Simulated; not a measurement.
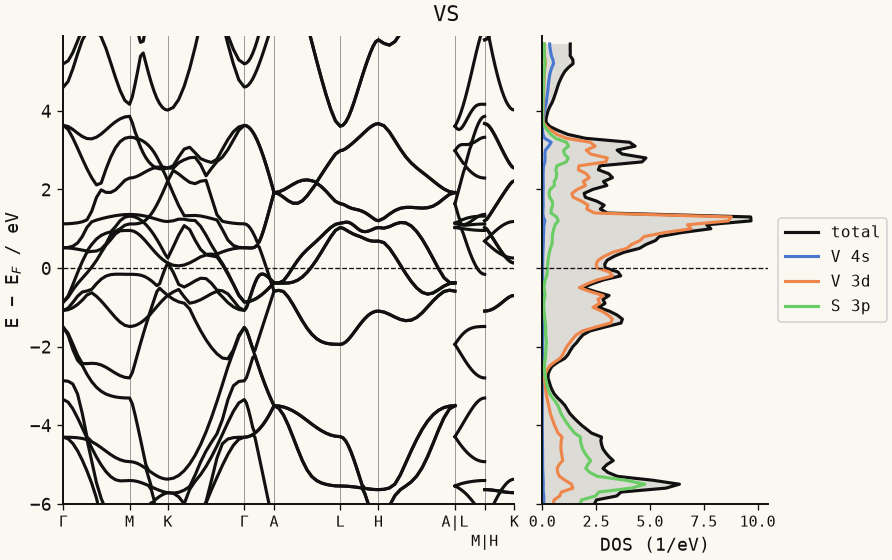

Band structure and density of states. Energies are counted from the Fermi level. The partial curves are projected on Löwdin-orthogonalised atomic shells.

Calculation on VS, space group P6_3/mmc (No. 194), 4 atoms in the cell.

Method: DFT PBE, scalar-relativistic, plane waves, PAW, no spin polarisation, 18×18×8 k mesh, 420 eV cutoff, Gaussian smearing of 0.1 eV.

> Metal, semiconductor or insulator?

A metal: 4 bands cross the Fermi level along this path.

> Which levels at H lie nearest to the Fermi level?

At H the nearest levels lie 1.09 eV below and 0.69 eV above the Fermi level.

> Where is the tallest peak in the window, and which states make it?

The tallest peak in the window is at 1.2 eV; by projected weight it is V 3d (90 %).

> What is the density of states at the Fermi level?

The density of states at the Fermi level is about 3.2 per eV and cell (mean within 0.25 eV), or 0.8 per atom.

The run has no spin polarisation, so a magnetic state may lie lower.

Timing: the PBE single point behind this (4 atoms in its input) took 53 s of wall time on one thread of Arm Neoverse V2, with a peak memory of 0.55 GiB. The host was shared with other jobs. The program was a development build.
